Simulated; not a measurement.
# Heat capacity of KCl from its phonons

KCl (space group Pm3̄m, No. 221); a = 3.636 Å. The phonons behind the curve were computed with LDA by density-functional perturbation theory on 4 × 4 × 4 wavevectors (a plane-wave cutoff of 420 eV and 8 × 8 × 8 k-points), at the computed lattice constants.

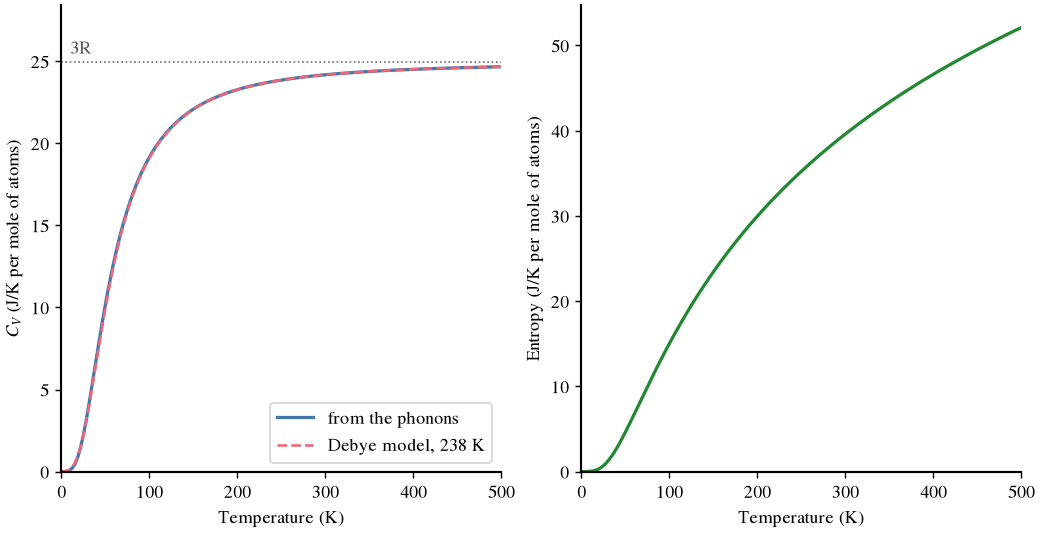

At 300 K the heat capacity is 24.2 J/K per mole of atoms, 97 % of the classical 3R = 24.9. Half of 3R is reached at 58 K and 90 % at 162 K. The highest phonon frequency is 214 cm⁻¹, which corresponds to 308 K: far below that temperature the stiffest modes are hardly excited. The dashed line is a Debye model with 238 K, taken from the second moment of the spectrum. It departs most near 44 K, where it is 0.2 J/K lower than the sum over the computed modes. The vibrational entropy at 300 K is 39.6 J/K per mole of atoms. All of this is harmonic, at constant volume.

KCl normally takes another structure (Fm3̄m).

The run (DFPT phonons, LDA, KCl, 2 atoms, k-mesh 8×8×8, cutoff 420 eV, q-mesh 4×4×4) took 67 s on 4 threads of Arm Neoverse V2, shared host.
